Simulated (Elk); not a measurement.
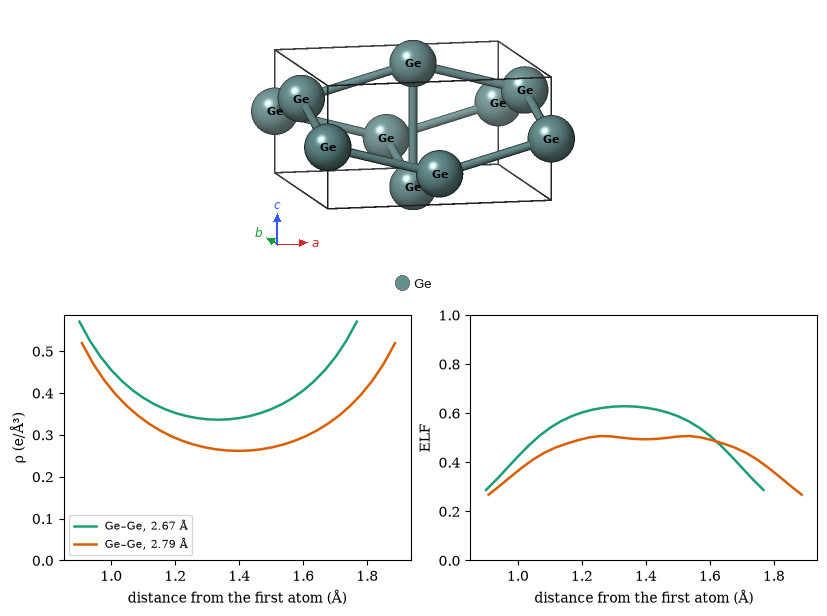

The picture shows: Ge. Total electron density and ELF along straight lines between neighbouring atoms. The curves leave out the atomic cores. The structure is drawn too.

Space group I4₁/amd; a structure from a database of computed crystals, not necessarily the ambient phase.

Computed with Kohn-Sham DFT of a periodic cell, PBE, APW+lo converged (Elk 11.2.3 (patched build)).

> What can be read from the curves?

Ge–Ge (2.67 Å): the density is about 0.34 e/Å³ at the midpoint; the ELF peaks at about 0.65 between the atoms.
Ge–Ge (2.79 Å): ρ at the midpoint is about 0.26 e/Å³; the ELF is about 0.50 at the midpoint.

Cost: the PBE single point behind this (2 atoms in its input) took 6.6 min of wall time on 2 threads of Arm Neoverse V1. Launch command: `OMP_NUM_THREADS=2 elk`. The host was shared with other jobs.
